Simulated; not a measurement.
# BaAlSiH: Seebeck coefficient, conductivity and power factor with holes

BaAlSiH in the trigonal space group P3m1, with a = 4.267 Å and c = 5.016 Å, at 300 K. The bands were computed in the unnamed code with LDA on 18 × 18 × 12 k-points. Transport follows from them with one relaxation time τ for all states and with bands that stay as they are when carriers are added. The cell was relaxed with the same functional.

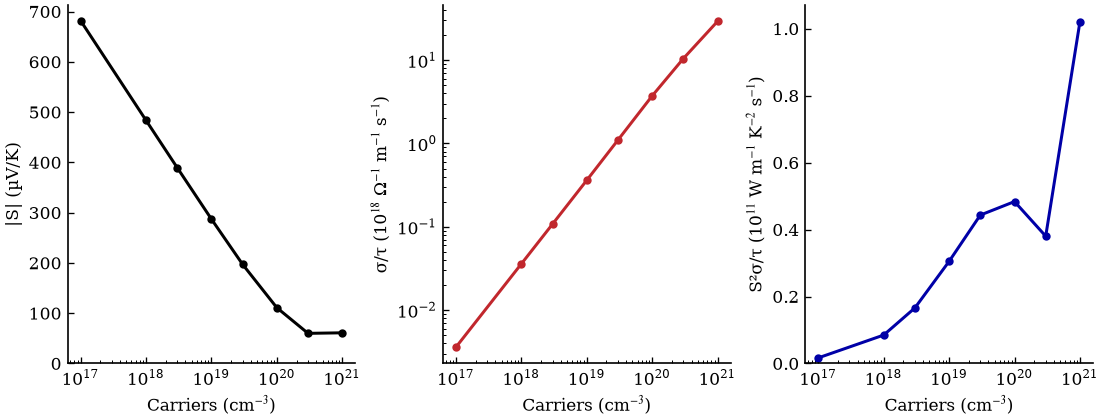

Here S²σ/τ still rises at 10²¹ cm⁻³, the heaviest doping shown, where |S| is 61 µV/K. To turn this into a power factor one needs τ, which these bands don't give: with τ = 10 fs it would be 10 µW cm⁻¹ K⁻². Whether the crystal can be doped that far is another question. Whether BaAlSiH takes this structure at room conditions isn't tested here.

Measured cost of this study's runs, whether or not they are used above (unnamed code, LDA, BaAlSiH, 4 atoms, cutoff 420 eV), all on 2 threads of Arm Neoverse V2, shared host:

| run | k-mesh | dense mesh | runs | wall time |
| --- | --- | --- | --- | --- |
| SCF | 6×6×4 | – | 1 | 1.4 s |
| cell relaxation | 9×9×6 | – | 1 | 34 s |
| cell relaxation | 9×9×8 | – | 2 | 9.7 to 22 s each |
| SCF, dense-mesh levels and bands, from a saved state | 9×9×8 | 18×18×12 | 1 | 26 s |
| SCF and states at listed k-points, from a saved state | 9×9×8 | – | 3 | 6.4 to 16 s each |
